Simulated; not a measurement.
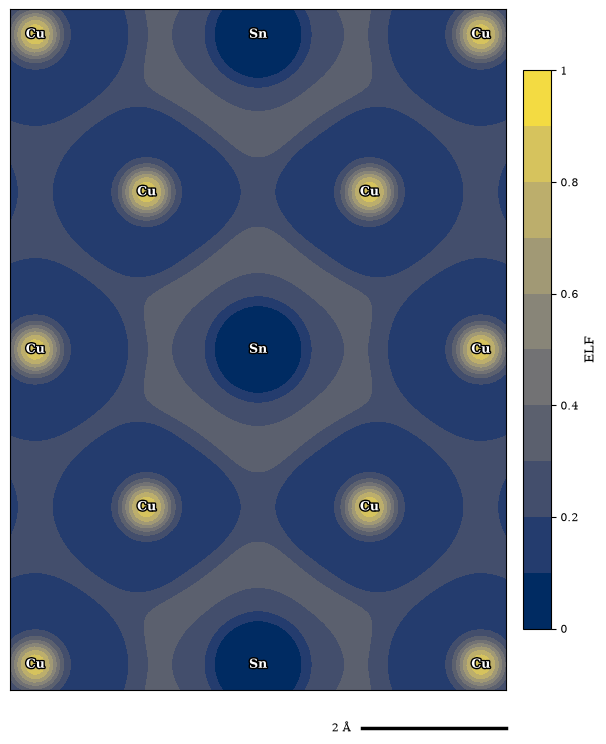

The picture shows: Cu3Sn. ELF on the (101) plane of the conventional cell.

Space group Fm-3m; a structure from a database of computed crystals, not necessarily the ambient phase; computed without spin polarisation; PAW files of the earlier set (soft_1).

Method: DFT PBE, scalar-relativistic, plane waves, PAW.

In a PAW calculation such maps are meaningful between the atoms, not at the nuclei.

```xyz
16
Lattice="6.1644 0.0000 0.0000 0.0000 6.1644 0.0000 0.0000 0.0000 6.1644" Properties=species:S:1:pos:R:3 pbc="T T T"
Cu    3.0822    0.0000    0.0000
Cu    0.0000    3.0822    0.0000
Cu    0.0000    0.0000    3.0822
Cu    3.0822    3.0822    3.0822
Cu    4.6233    1.5411    1.5411
Cu    1.5411    4.6233    1.5411
Cu    1.5411    1.5411    4.6233
Cu    4.6233    4.6233    4.6233
Cu    1.5411    1.5411    1.5411
Cu    4.6233    4.6233    1.5411
Cu    4.6233    1.5411    4.6233
Cu    1.5411    4.6233    4.6233
Sn    0.0000    0.0000    0.0000
Sn    3.0822    3.0822    0.0000
Sn    3.0822    0.0000    3.0822
Sn    0.0000    3.0822    3.0822
```

### What does the map show?

- Atoms in the plane: Cu and Sn.
- Cu–Cu (2.67 Å): the ELF is about 0.20 at the midpoint: no shared electron pair shows on this line.
- Cu–Sn (2.67 Å): the ELF is about 0.35 at the midpoint.
- The features right at Cu lie inside the PAW spheres, where the map follows smoothed inner orbitals and isn't to be read closely.

### Metal or insulator at this level of theory?

It is gapless in this calculation (a metal or semimetal).

Time and hardware: the PBE single point behind this (4 atoms in its input) took 6.7 s (wall time) on 2 threads of Intel Xeon 6975P-C (Granite Rapids), with a peak memory of 0.54 GiB. Launch command: `dft run input.yaml --threads 2 --pin off --max-ram 4096MiB --backend cpu --events-out ev --progress --plain --runs-dir out`. The host was shared, and the program was a development build.
